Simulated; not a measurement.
# TaCo3: one candidate structure, part 2 of 3

Aim: relax TaCo3 from this start, structure listed in a database for this formula (P6_3/mmc, No. 194), and see where it ends.

DFT PBE, scalar-relativistic, plane waves, PAW. Earlier steps stand in the parts before.

## 3. Coarse relaxation

input.yaml

```yaml
crystal:
  lattice:
    - [5.1186378777, 0.0, 0.0]
    - [-2.5593189388, 4.4328704348, 0.0]
    - [0.0, 0.0, 4.11545417]
  atoms:
    - { symbol: Ta, position: [0.66666667, 0.33333333, 0.75] }
    - { symbol: Ta, position: [0.33333333, 0.66666667, 0.25] }
    - { symbol: Co, position: [0.15775012, 0.31550024, 0.75] }
    - { symbol: Co, position: [0.68449976, 0.84224988, 0.75] }
    - { symbol: Co, position: [0.15775012, 0.84224988, 0.75] }
    - { symbol: Co, position: [0.84224988, 0.68449976, 0.25] }
    - { symbol: Co, position: [0.31550024, 0.15775012, 0.25] }
    - { symbol: Co, position: [0.84224988, 0.15775012, 0.25] }
basis:
  ecutwfc: 420
kpoints:
  mp_grid: { grid: [6, 6, 4] }
hamiltonian:
  xc: pbe
scf:
  occupations: { method: gaussian, width: 0.1 }
  lower_state_search: "off"
output:
  forces: true
  stress: true
  eigenvalues: true
relax:
  adjacent_minimum: "off"
  f_tol: 0.04
  max_steps: 70
  cell: { stress_tol: 0.4 }
```

On the command line:

```console
> dft run input.yaml --threads 1 --pin off --max-ram 2560MiB --backend cpu --events-out ev --progress --plain --runs-dir out
```

Log:

```text
Warning: RAYON_NUM_THREADS=1 ignored (pool sized by the plan → 1); use --threads N
Engine: dft, aarch64-unknown-linux-gnu
Pseudopotentials: kind: paw
Pseudopotential: Ta, paw, valence charge 13, recommended cutoff 420 eV (normal), Ta.paw
Pseudopotential: Co, paw, valence charge 17, recommended cutoff 420 eV (normal), Co.paw
Functional definition: PBE
  parameter kappa = 0.804
  parameter beta = 0.06672455060314922
  exchange = pbe_x(kappa = kappa, mu = beta*pi^2/3)
  correlation = pbe_c(beta = beta)
Crystal: 8 atoms, lattice volume = 93.381 Å³
Basis set: ecut = 420 eV, 1843 PW (Γ), exchange–correlation on 72×72×60 points (8 copies of the dense FFT grid, shifted against one another)
Bands: 77, of which v1, the nominal top of the filled ones, is band 64 counted from 1 (63 counted from 0)
Symmetry: 24 space group operations
Space group: P63/mmc (ITA 194), of the structure as read, at distance tolerance 4.5e-5 Å
k-points: 21 of 144
Non-local potential: Ta, projectors of the file, l = 0: 3, l = 1: 2, l = 2: 2, l = 3: 1
Non-local potential: Co, projectors of the file, l = 0: 3, l = 1: 2, l = 2: 3, l = 3: 1
PAW form: soft (Blöchl's): semilocal exchange-correlation on the pseudo side does not see the compensation charge
PAW one-centre angular grid: Ta, 590 points (default); XC on 64 Gauss nodes
PAW one-centre angular grid: Co, 590 points (default); XC on 64 Gauss nodes
Initial density: superposition of atomic densities (neutral atoms: chi_scale 0, normalization atom), corrected by the library's trained network
Initial wavefunctions: pseudopotential atomic-orbital guess
Functional: x = pbe(κ = 0.804, μ = 0.2195149727645171), c = pbe(β = 0.06672455060314922)
SCF iter   1: F=—  HF=-50623.235124 eV  |F-HF|=—  |Δ(HF+E_count)|=         —  Δρ=9.11e-3  dr2=6.33e-2  ethr=1.77e-3  ⟨swp⟩=5.4  Hψ=5219  notcnv=0
preconditioner: auto → Kerker (q_TF=auto, 2.876 Å⁻¹)  [metal: Δε(μ)=0.008 eV  Ē_g=4.628 eV  σ=0.100 eV  W_gap=0.04  n_scr=32 (ndim 8)  ℏωp=30.7 eV  f_vac=0.000  D(μ)=7.64/eV (n_scr^D=82)]
SCF iter   2: F=—  HF=-50623.236032 eV  |F-HF|=—  |Δ(HF+E_count)|=   9.07e-4  Δρ=3.98e-3  dr2=1.53e-2  ethr=4.94e-5  ⟨swp⟩=2.0  Hψ=2215  notcnv=0
SCF iter   3: F=—  HF=-50623.235205 eV  |F-HF|=—  |Δ(HF+E_count)|=   8.27e-4  Δρ=9.84e-4  dr2=1.28e-3  ethr=1.19e-5  ⟨swp⟩=1.5  Hψ=1599  notcnv=0
SCF iter   4: F=—  HF=-50623.235121 eV  |F-HF|=—  |Δ(HF+E_count)|=   8.39e-5  Δρ=2.18e-4  dr2=4.04e-5  ethr=1.00e-6  ⟨swp⟩=2.0  Hψ=1930  notcnv=0
SCF iter   5: F=—  HF=-50623.235083 eV  |F-HF|=—  |Δ(HF+E_count)|=   3.83e-5  Δρ=6.17e-5  dr2=1.41e-6  ethr=3.16e-8  ⟨swp⟩=2.0  Hψ=2241  notcnv=0
SCF iter   6: F=—  HF=-50623.235084 eV  |F-HF|=—  |Δ(HF+E_count)|=   1.18e-6  Δρ=3.13e-5  dr2=6.51e-7  ethr=7.81e-11  ⟨swp⟩=9.0  Hψ=7471  notcnv=0
SCF iter   7: F=-50623.235084 eV  HF=-50623.235084 eV  |F-HF|=3.09e-8  |Δ(HF+E_count)|=   1.80e-9  Δρ=1.21e-5  dr2=4.26e-8  ethr=7.81e-11  ⟨swp⟩=3.0  Hψ=6020  notcnv=0
SCF 1 converged in 7 iterations: F = -50623.235084 eV  dr2 = 4.26e-8
relax step   1: F+E_penalty+E_count = -50623.23508398 eV  Δ(F+E_penalty+E_count) = +0.000e0 eV  max|allowed force component| = 1.261e-1 eV/Å  Δτ_max = 0.0000 Å  P = +7.368 GPa  Ω = 93.381 Å³  (7 SCF iters, dr2 threshold 1.00e-7 eV, accepted)
Crystal: 8 atoms, lattice volume = 95.770 Å³
Basis set: ecut = 420 eV, 1867 PW (Γ), exchange–correlation on 72×72×60 points (8 copies of the dense FFT grid, shifted against one another)
Initial density: handed on by an earlier stage of this run
Initial wavefunctions: those handed on with the density
iter 1 solved again at ethr=5.72e-5 eV; its pass at ethr=3.10e-3 eV (dr2=7.33e-2 eV) is discarded
SCF iter   1: F=—  HF=-50623.295433 eV  |F-HF|=—  |Δ(HF+E_count)|=         —  Δρ=9.47e-3  dr2=7.52e-2  ethr=5.72e-5  ⟨swp⟩=1.0  Hψ=6299  notcnv=0
preconditioner: auto → Kerker (q_TF=auto, 2.863 Å⁻¹)  [metal: Δε(μ)=0.010 eV  Ē_g=4.517 eV  σ=0.100 eV  W_gap=0.05  n_scr=32 (ndim 8)  ℏωp=30.4 eV  f_vac=0.000  D(μ)=7.92/eV (n_scr^D=82)]
SCF iter   2: F=—  HF=-50623.289885 eV  |F-HF|=—  |Δ(HF+E_count)|=   5.55e-3  Δρ=2.89e-3  dr2=1.00e-2  ethr=5.72e-5  ⟨swp⟩=1.0  Hψ=1617  notcnv=0
SCF iter   3: F=—  HF=-50623.289091 eV  |F-HF|=—  |Δ(HF+E_count)|=   7.94e-4  Δρ=5.73e-4  dr2=5.82e-4  ethr=7.85e-6  ⟨swp⟩=1.0  Hψ=1617  notcnv=0
SCF iter   4: F=—  HF=-50623.289122 eV  |F-HF|=—  |Δ(HF+E_count)|=   3.10e-5  Δρ=2.83e-4  dr2=4.44e-5  ethr=4.55e-7  ⟨swp⟩=2.0  Hψ=2082  notcnv=0
SCF iter   5: F=—  HF=-50623.289115 eV  |F-HF|=—  |Δ(HF+E_count)|=   7.44e-6  Δρ=5.72e-5  dr2=4.42e-6  ethr=3.47e-8  ⟨swp⟩=2.0  Hψ=2157  notcnv=0
SCF iter   6: F=-50623.289114 eV  HF=-50623.289114 eV  |F-HF|=1.89e-7  |Δ(HF+E_count)|=   3.54e-7  Δρ=1.38e-5  dr2=2.30e-7  ethr=6.25e-10  ⟨swp⟩=5.1  Hψ=6367  notcnv=0
SCF 2 converged in 6 iterations: F = -50623.289114 eV  dr2 = 2.30e-7
relax step   2: F+E_penalty+E_count = -50623.28911409 eV  Δ(F+E_penalty+E_count) = -5.403e-2 eV  max|allowed force component| = 1.414e-1 eV/Å  Δτ_max = 0.0030 Å  P = +0.618 GPa  Ω = 95.770 Å³  energy of the carried Pulay correction = -1.967e-3 eV  (6 SCF iters, dr2 threshold 8.00e-7 eV, accepted)
Crystal: 8 atoms, lattice volume = 95.945 Å³
iter 1 solved again at ethr=1.52e-6 eV; its pass at ethr=3.10e-3 eV (dr2=1.94e-3 eV) is discarded
SCF iter   1: F=—  HF=-50623.292695 eV  |F-HF|=—  |Δ(HF+E_count)|=         —  Δρ=1.20e-3  dr2=1.72e-3  ethr=1.52e-6  ⟨swp⟩=2.1  Hψ=6123  notcnv=0
preconditioner: auto → Kerker (q_TF=auto, 2.863 Å⁻¹)  [metal: Δε(μ)=0.004 eV  Ē_g=4.491 eV  σ=0.100 eV  W_gap=0.02  n_scr=32 (ndim 8)  ℏωp=30.3 eV  f_vac=0.000  D(μ)=7.93/eV (n_scr^D=82)]
SCF iter   2: F=—  HF=-50623.292523 eV  |F-HF|=—  |Δ(HF+E_count)|=   1.73e-4  Δρ=6.90e-4  dr2=8.30e-4  ethr=1.35e-6  ⟨swp⟩=1.0  Hψ=1617  notcnv=0
SCF iter   3: F=—  HF=-50623.292348 eV  |F-HF|=—  |Δ(HF+E_count)|=   1.75e-4  Δρ=1.30e-4  dr2=2.09e-5  ethr=6.48e-7  ⟨swp⟩=2.0  Hψ=2214  notcnv=0
SCF iter   4: F=—  HF=-50623.292346 eV  |F-HF|=—  |Δ(HF+E_count)|=   1.03e-6  Δρ=6.07e-5  dr2=1.34e-6  ethr=1.63e-8  ⟨swp⟩=2.0  Hψ=2272  notcnv=0
iter 5 did not close the SCF: its close was put off for the readings that it lacked (scf_convergence_deferred on its scf_iter line)
SCF iter   5: F=-50623.292347 eV  HF=-50623.292347 eV  |F-HF|=1.67e-7  |Δ(HF+E_count)|=   2.94e-7  Δρ=2.05e-5  dr2=2.54e-7  ethr=1.05e-9  ⟨swp⟩=2.0  Hψ=2273  notcnv=0
SCF iter   6: F=-50623.292347 eV  HF=-50623.292347 eV  |F-HF|=4.26e-9  |Δ(HF+E_count)|=   3.69e-8  Δρ=4.06e-6  dr2=1.33e-8  ethr=1.98e-10  ⟨swp⟩=2.0  Hψ=4697  notcnv=0
SCF 3 converged in 6 iterations: F = -50623.292347 eV  dr2 = 1.33e-8
relax step   3: F+E_penalty+E_count = -50623.29234673 eV  Δ(F+E_penalty+E_count) = -3.233e-3 eV  max|allowed force component| = 6.240e-2 eV/Å  Δτ_max = 0.0048 Å  P = +0.095 GPa  Ω = 95.945 Å³  energy of the carried Pulay correction = -2.109e-3 eV  (6 SCF iters, dr2 threshold 8.00e-7 eV, accepted)
Crystal: 8 atoms, lattice volume = 95.970 Å³
iter 1 solved again at ethr=1.25e-6 eV; its pass at ethr=3.10e-3 eV (dr2=1.60e-3 eV) is discarded
SCF iter   1: F=—  HF=-50623.293303 eV  |F-HF|=—  |Δ(HF+E_count)|=         —  Δρ=1.06e-3  dr2=1.48e-3  ethr=1.25e-6  ⟨swp⟩=2.0  Hψ=5090  notcnv=0
preconditioner: auto → Kerker (q_TF=auto, 2.862 Å⁻¹)  [metal: Δε(μ)=0.021 eV  Ē_g=4.481 eV  σ=0.100 eV  W_gap=0.12  n_scr=32 (ndim 8)  ℏωp=30.3 eV  f_vac=0.000  D(μ)=7.79/eV (n_scr^D=82)]
SCF iter   2: F=—  HF=-50623.293180 eV  |F-HF|=—  |Δ(HF+E_count)|=   1.23e-4  Δρ=5.79e-4  dr2=6.28e-4  ethr=1.15e-6  ⟨swp⟩=1.0  Hψ=1617  notcnv=0
SCF iter   3: F=—  HF=-50623.293071 eV  |F-HF|=—  |Δ(HF+E_count)|=   1.09e-4  Δρ=1.16e-4  dr2=1.97e-5  ethr=4.91e-7  ⟨swp⟩=2.0  Hψ=2214  notcnv=0
SCF iter   4: F=—  HF=-50623.293041 eV  |F-HF|=—  |Δ(HF+E_count)|=   3.03e-5  Δρ=5.80e-5  dr2=1.64e-6  ethr=1.54e-8  ⟨swp⟩=2.0  Hψ=2273  notcnv=0
iter 5 did not close the SCF: its close was put off for the readings that it lacked (scf_convergence_deferred on its scf_iter line)
SCF iter   5: F=-50623.293041 eV  HF=-50623.293041 eV  |F-HF|=2.29e-8  |Δ(HF+E_count)|=   2.24e-9  Δρ=8.89e-6  dr2=6.71e-8  ethr=1.28e-9  ⟨swp⟩=2.1  Hψ=2135  notcnv=0
SCF iter   6: F=-50623.293041 eV  HF=-50623.293041 eV  |F-HF|=2.18e-9  |Δ(HF+E_count)|=   5.31e-9  Δρ=3.00e-6  dr2=6.83e-9  ethr=5.25e-11  ⟨swp⟩=2.1  Hψ=5155  notcnv=0
SCF 4 converged in 6 iterations: F = -50623.293041 eV  dr2 = 6.83e-9
relax step   4: F+E_penalty+E_count = -50623.29304063 eV  Δ(F+E_penalty+E_count) = -6.939e-4 eV  max|allowed force component| = 1.970e-3 eV/Å  Δτ_max = 0.0037 Å  P = -0.007 GPa  Ω = 95.970 Å³  energy of the carried Pulay correction = -2.130e-3 eV  (6 SCF iters, dr2 threshold 2.43e-7 eV, accepted)
Initial wavefunctions: pseudopotential atomic-orbital guess (no wavefunctions were taken with the density)
iter 1 solved again at ethr=1.66e-7 eV; its pass at ethr=3.10e-3 eV (dr2=2.13e-4 eV) is discarded
SCF iter   1: F=—  HF=-50623.294805 eV  |F-HF|=—  |Δ(HF+E_count)|=         —  Δρ=6.50e-4  dr2=1.13e-5  ethr=1.66e-7  ⟨swp⟩=3.5  Hψ=9103  notcnv=0
preconditioner: auto → Kerker (q_TF=auto, 2.862 Å⁻¹)  [metal: Δε(μ)=0.021 eV  Ē_g=4.484 eV  σ=0.100 eV  W_gap=0.12  n_scr=32 (ndim 8)  ℏωp=30.3 eV  f_vac=0.000  D(μ)=7.79/eV (n_scr^D=82)]
SCF iter   2: F=—  HF=-50623.295309 eV  |F-HF|=—  |Δ(HF+E_count)|=   5.05e-4  Δρ=3.44e-4  dr2=7.27e-6  ethr=8.85e-9  ⟨swp⟩=2.1  Hψ=2343  notcnv=0
SCF iter   3: F=—  HF=-50623.295489 eV  |F-HF|=—  |Δ(HF+E_count)|=   1.80e-4  Δρ=3.79e-5  dr2=6.34e-7  ethr=5.68e-9  ⟨swp⟩=1.3  Hψ=2051  notcnv=0
SCF iter   4: F=—  HF=-50623.295489 eV  |F-HF|=—  |Δ(HF+E_count)|=   2.79e-8  Δρ=7.84e-6  dr2=1.69e-8  ethr=4.95e-10  ⟨swp⟩=2.0  Hψ=2200  notcnv=0
SCF iter   5: F=—  HF=-50623.295489 eV  |F-HF|=—  |Δ(HF+E_count)|=   4.01e-8  Δρ=4.68e-6  dr2=9.55e-9  ethr=1.32e-11  ⟨swp⟩=2.0  Hψ=2959  notcnv=0
SCF iter   6: F=-50623.295490 eV  HF=-50623.295490 eV  |F-HF|=7.35e-10  |Δ(HF+E_count)|=   2.21e-8  Δρ=1.14e-6  dr2=9.37e-10  ethr=4.00e-12  ⟨swp⟩=3.0  Hψ=4783  notcnv=0
SCF 5 converged in 6 iterations: F = -50623.295490 eV  dr2 = 9.37e-10
relax step   5: F+E_penalty+E_count = -50623.29548952 eV  Δ(F+E_penalty+E_count) = -2.449e-3 eV  max|allowed force component| = 2.150e-3 eV/Å  Δτ_max = 0.0000 Å  P = +0.050 GPa  Ω = 95.970 Å³  stress off target by 6.93e-2 GPa  SCF on the basis re-selected at this cell (its energy is not comparable with the rows above)  (6 SCF iters)
basis re-selected at this cell: Δ(F+E_penalty+E_count) = -2.449e-3 eV, ΔP = +0.056 GPa vs the last step (what re-selecting the basis moved, of the pressure what is left beyond the Pulay correction that the steps carried, after the strain that the cell walked since its last selection, with what the two solves' SCF thresholds leave and, on support functions, any second-order correction that the steps lacked; it is no measure of the basis error at this ecutwfc). This SCF's stress stands 6.93e-2 GPa from its target on what of the cell is left free (relax.cell.stress_tol is 4.00e-1 GPa) and its largest allowed force component is 2.15e-3 eV/Å (relax.f_tol is 4.00e-2 eV/Å): within both
SCF converged after 6 iterations
Free energy (F): -50623.295490 eV
Harris-Foulkes:  -50623.295490 eV  (|F-HF|=7.35e-10)
Internal energy: -50623.256559 eV  (E = F + TS)
E sigma→0 (E₀):  -50623.276024 eV
Entropy (-TS):   -0.038931 eV (-4.866 meV/atom)
Fermi energy:    19.726100 eV
--- Per-component energies (eV) ---
  E_band       = -1523.024092
  E_kinetic    = 3473.271478
  E_local      = -18980.380799  (includes V_loc(G=0)·N_el)
  E_nonlocal   = 2743.309853
  E_hartree    = 8022.872900
  E_xc         = -1397.529086
  E_vxc        = -1648.120979  (∫ρ·V_xc dr)
  E_paw        = -25881.761761  (= ΣΔE_a)
  E_vpaw       = -3156.845598  (= ΣTr[D̂ρ^β])
  E_aug_tail   = 0.000962  (compensation charges beyond the density's cutoff)
  E_ewald      = -18603.040106
  E_smearing   = -0.038931  (= −TS)
  E_closure    = -0.000000  (closes the sum)
  Σ components = -50623.295490   (vs F -50623.295490, Δ=0.00e0)
--- Forces (eV/Å), atoms counted from 1 ---
  atom   1  Ta     0.00000000    -0.00000000     0.00000000
  atom   2  Ta    -0.00000000     0.00000000     0.00000000
  atom   3  Co     0.00000000     0.00215011     0.00000000
  atom   4  Co    -0.00186205    -0.00107506     0.00000000
  atom   5  Co     0.00186205    -0.00107506     0.00000000
  atom   6  Co    -0.00000000    -0.00215011     0.00000000
  atom   7  Co     0.00186205     0.00107506     0.00000000
  atom   8  Co    -0.00186205     0.00107506     0.00000000
  max |Σ_I F_I| component: 1.78e-17 eV/Å
--- Stress (GPa, compression-positive) ---
        0.069310       0.000000       0.000000
        0.000000       0.069310       0.000000
        0.000000       0.000000       0.010738
  P = ⅓ Tr σ = 0.0498 GPa (0.498 kbar)
--- Band table (eV; the first three rows and the last of 21) ---
  k-point 0: bands = ["-75.0073", "-74.9781", "-74.9781", "-74.9747", "-74.9620", "-74.9620", "-47.8107", "-47.8051", "-38.3679", "-38.3671", "-38.3482", "-38.3482", "-38.3276", "-38.3276", "-38.3241", "-38.2939", "-38.2939", "-38.2866", "-38.2208", "-38.1938", "-38.1938", "-38.1765", "-38.1765", "-38.1722", "-38.1722", "-38.1615", "-14.4134", "-14.4134", "-14.3517", "-14.3517", "-14.3457", "-14.2858", "10.9587", "14.9445", "15.3373", "15.3373", "15.5066", "15.5066", "15.8274", "15.8274", "15.9011", "15.9414", "16.3913", "17.6426", "17.9281", "18.1273", "18.1273", "18.2692", "18.2692", "18.2786", "18.2786", "18.4491", "18.4491", "18.5622", "18.6252", "18.6852", "18.6852", "18.7305", "18.7305", "19.1252", "19.1252", "19.2631", "20.0098", "20.1650", "20.1655", "20.3280", "21.2459", "21.2459", "21.5480", "21.5480", "22.2637", "22.2637", "22.6704", "22.6704", "24.4986", "24.4986", "25.1156"]
  k-point 1: bands = ["-75.0026", "-74.9795", "-74.9757", "-74.9757", "-74.9644", "-74.9644", "-47.8099", "-47.8060", "-38.3677", "-38.3677", "-38.3668", "-38.3612", "-38.3450", "-38.3450", "-38.3063", "-38.2769", "-38.2562", "-38.2562", "-38.2305", "-38.1939", "-38.1939", "-38.1861", "-38.1761", "-38.1761", "-38.1734", "-38.1734", "-14.4030", "-14.4030", "-14.3593", "-14.3593", "-14.3452", "-14.3031", "11.6310", "14.7335", "14.8534", "14.8534", "15.4812", "15.4812", "15.6554", "16.0585", "16.7566", "16.7566", "16.9192", "16.9192", "16.9688", "17.0441", "18.1854", "18.1854", "18.1959", "18.2185", "18.4741", "18.4741", "18.6645", "18.6645", "18.6846", "18.6846", "18.7805", "19.3655", "19.3655", "19.5775", "19.7553", "19.8828", "19.8828", "20.0341", "20.0727", "20.1433", "21.0836", "21.0836", "21.5604", "21.5604", "21.9440", "21.9440", "22.2905", "22.2905", "23.8487", "23.8487", "24.2889"]
  k-point 2: bands = ["-74.9911", "-74.9911", "-74.9700", "-74.9700", "-74.9700", "-74.9700", "-47.8080", "-47.8080", "-38.3694", "-38.3694", "-38.3694", "-38.3694", "-38.3629", "-38.3629", "-38.2537", "-38.2537", "-38.2471", "-38.2471", "-38.2111", "-38.2111", "-38.2111", "-38.2111", "-38.1756", "-38.1756", "-38.1756", "-38.1756", "-14.3797", "-14.3797", "-14.3797", "-14.3797", "-14.3325", "-14.3325", "13.3334", "13.3334", "14.9831", "14.9831", "14.9831", "14.9831", "15.7938", "15.7938", "16.9010", "16.9010", "16.9010", "16.9010", "17.0909", "17.0909", "17.9750", "17.9750", "18.2502", "18.2502", "18.2502", "18.2502", "18.9094", "18.9094", "19.2852", "19.2852", "19.2852", "19.2852", "19.7068", "19.7068", "19.7068", "19.7068", "20.0891", "20.0891", "20.9522", "20.9522", "21.0149", "21.0149", "21.0149", "21.0149", "21.8383", "21.8383", "21.8383", "21.8383", "23.3316", "23.3316", "24.4183"]
  k-point 20: bands = ["-74.9865", "-74.9865", "-74.9745", "-74.9745", "-74.9700", "-74.9700", "-47.8088", "-47.8088", "-38.3580", "-38.3580", "-38.3540", "-38.3540", "-38.3313", "-38.3313", "-38.2711", "-38.2711", "-38.2346", "-38.2346", "-38.2195", "-38.2195", "-38.2151", "-38.2151", "-38.2064", "-38.2064", "-38.1843", "-38.1843", "-14.4124", "-14.4124", "-14.3919", "-14.3919", "-14.3109", "-14.3109", "15.0089", "15.0089", "15.0543", "15.0543", "15.6698", "15.6698", "16.7917", "16.7917", "16.8109", "16.8109", "17.2405", "17.2405", "17.2962", "17.2962", "17.3742", "17.3742", "17.7280", "17.7280", "17.8143", "17.8143", "18.0975", "18.0975", "18.1586", "18.1586", "18.9715", "18.9715", "19.0548", "19.0548", "19.0991", "19.0991", "19.2244", "19.2244", "19.9583", "19.9583", "20.5455", "20.5455", "21.1079", "21.1079", "21.7496", "21.7496", "22.6725", "22.6725", "23.1852", "23.1852", "23.5871"]
--- Relaxed structure (4 steps of the walk, 4 accepted, 1 SCFs on fresh bases) ---
  F+E_penalty+E_count = -50623.29548952 eV   max|allowed force component| = 2.150e-3 eV/Å   (the final SCF, on the basis selected at the relaxed cell)
  cell:  # Å, volume = 95.9704 Å³
    - [5.16434233083712, -2.912530568123356e-11, 0.0]
    - [-2.5821711653933366, 4.472451652358849, 0.0]
    - [0.0, 0.0, 4.155053353854623]
  atoms:
    - { symbol: Ta, position: [0.6666666666666665, 0.3333333333333333, 0.75] }
    - { symbol: Ta, position: [0.33333333333333326, 0.6666666666666666, 0.25] }
    - { symbol: Co, position: [0.15837277747141887, 0.31674555494283774, 0.75] }
    - { symbol: Co, position: [0.6832544450571623, 0.8416272225285811, 0.75] }
    - { symbol: Co, position: [0.15837277747141898, 0.8416272225285811, 0.75] }
    - { symbol: Co, position: [0.8416272225285809, 0.6832544450571622, 0.25] }
    - { symbol: Co, position: [0.31674555494283774, 0.15837277747141884, 0.25] }
    - { symbol: Co, position: [0.8416272225285811, 0.15837277747141884, 0.25] }
```

Wall time 54 s (1 thread of Arm Neoverse V1, shared host); peak memory 0.45 GiB.

The steps of the relaxation:

```csv
step,E - E(step 1) (eV/cell),largest force component (eV/Å),pressure (GPa),volume (Å³)
1,0.0000,0.1261,7.37,93.38
2,-0.0540,0.1414,0.62,95.77
3,-0.0573,0.0624,0.10,95.95
4,-0.0580,0.0020,-0.01,95.97
5,-0.0604,0.0022,0.05,95.97
```

Step 1 is the start. Step 5 repeats the geometry before it on a plane-wave basis chosen anew for that cell, so its energy need not be comparable with the rows above.

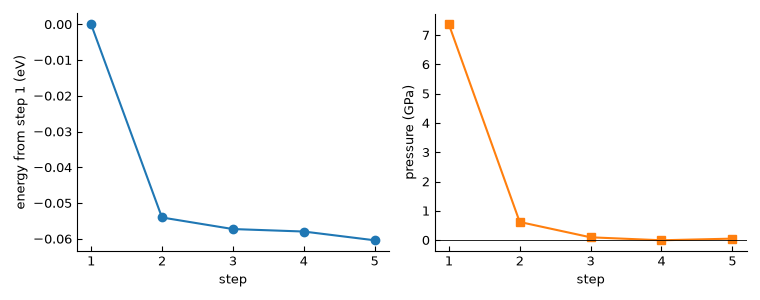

Energy and pressure along the relaxation.

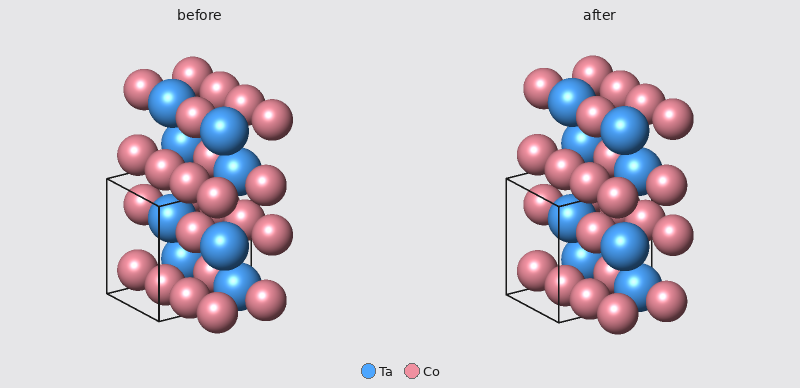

Before and after, at one scale. The change is too small to see at this scale.

|  | before | after | change |
| --- | --- | --- | --- |
| a (Å) | 5.119 | 5.164 | +0.9 % |
| b (Å) | 5.119 | 5.164 | +0.9 % |
| c (Å) | 4.115 | 4.155 | +1.0 % |
| volume (Å³/atom) | 11.67 | 12.00 | +2.8 % |
| shortest distance (Å) | 2.422 | 2.454 | +1.3 % |
| space group (0.01 Å) | P6_3/mmc | P6_3/mmc | same |

The run keeps the 24 symmetry operations of the start, so it could not have lowered the symmetry.

(Continued in part 3 of 3.)
